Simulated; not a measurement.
In doubt: one-shot GW on d or f shells is unsure, so the values of those runs are not to be relied on.

A series of runs on GaCuSe2 (I-42d).

```
Ga Cu Se
1.0
    -2.80955    2.80955    5.51300
     2.80955   -2.80955    5.51300
     2.80955    2.80955   -5.51300
Ga Cu Se
2 2 4
Direct
  0.50000 0.50000 0.00000
  0.25000 0.75000 0.50000
  0.00000 0.00000 0.00000
  0.75000 0.25000 0.50000
  0.37500 0.37562 0.50062
  0.62438 0.12500 0.99938
  0.87500 0.87438 0.49938
  0.12562 0.62500 0.00062
```

The cell and positions come from the Crystallography Open Database and are kept as given unless a step says otherwise.

Gaps on one mesh (4×4×4 mesh, 726 empty bands, screening to 150 eV, PAW set soft_1 files) as the start is changed. Program: an electronic-structure code.

| run | exact-exchange fraction | start gap (eV) | G0W0 gap (eV) |
| --- | --- | --- | --- |
| PBE | 0 | 0.232 | 0.694 |
| PBE with 5 % exact exchange | 0.05 | 0.573 | 0.915 |
| PBE with 40 % exact exchange | 0.4 | 3.234 | 2.038 |
| PBE with 60 % exact exchange | 0.6 | 4.869 | 2.622 |
| PBE with 90 % exact exchange | 0.9 | 7.390 | 3.455 |

Fit the last column against the exact-exchange fraction by a straight line and predict the withheld run, PBE with 50 % exact exchange (exact-exchange fraction = 0.5). How good is the prediction?

Least squares: the means are x = 0.39 and y = 1.945 eV; Σ(x − x̄)(y − ȳ) = 1.751 and Σ(x − x̄)² = 0.572, so the slope is 3.062.

G0W0: 0.751 +3.0617 x eV, with an r.m.s. residual of 0.047 eV. It predicts 2.282 eV; the run gave 2.332 eV, a miss of +0.050 eV, 2 % of the range of the series. The prediction is good.

With all rows in place the slope between neighbours lies between +2.778 and +4.425, so the series is no line and its intercept is not to be trusted.

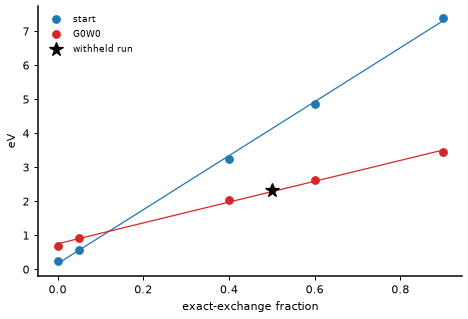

The fit and the withheld run.

The start's gap rises by 7.93 eV per unit and the G0W0 gap by 3.06 eV, 39 % of it: G0W0 removes part of the dependence on its start, not all.

Limits: not at the basis limit; mesh may overstate the screening; d shell near the gap, gap tends to lie low; no spin-orbit coupling; coarse k mesh.

Measured cost of this study's runs, whether or not they are used above (G0W0, GaCuSe2, 8 atoms, k-mesh 4×4×4, cutoff 420 eV, 726 empty bands, screening cutoff 150 eV, contour deformation), all on 1 × NVIDIA H100 80GB HBM3 (shared by up to 6 runs) with 2 threads of AMD EPYC 7R13 (Zen 3), shared host:

| level | runs | wall time |
| --- | --- | --- |
| PBE | 1 | 1.8 min |
| PBE-type hybrid | 5 | 3.3 to 5.3 min each |

[Paths, hosts, dates, memory and timing lines, banners, echoed tables and standing remarks are left out of the program output.]

[Logs are printed without paths, hosts, clocks, repeated set-up lines and the standing remarks that a program may print on its own settings, such as how far it seeks lower states.]

[Runs of the session that timed out or met a known fault of the program may be left out.]

[Cells called generated may have been cut or substituted from an entry of the Crystallography Open Database or the Materials Project.]

[Hosts, paths, dates, database ids (printed as entryN), source tags and the programs' standing remarks are cut or masked in the printed files.]
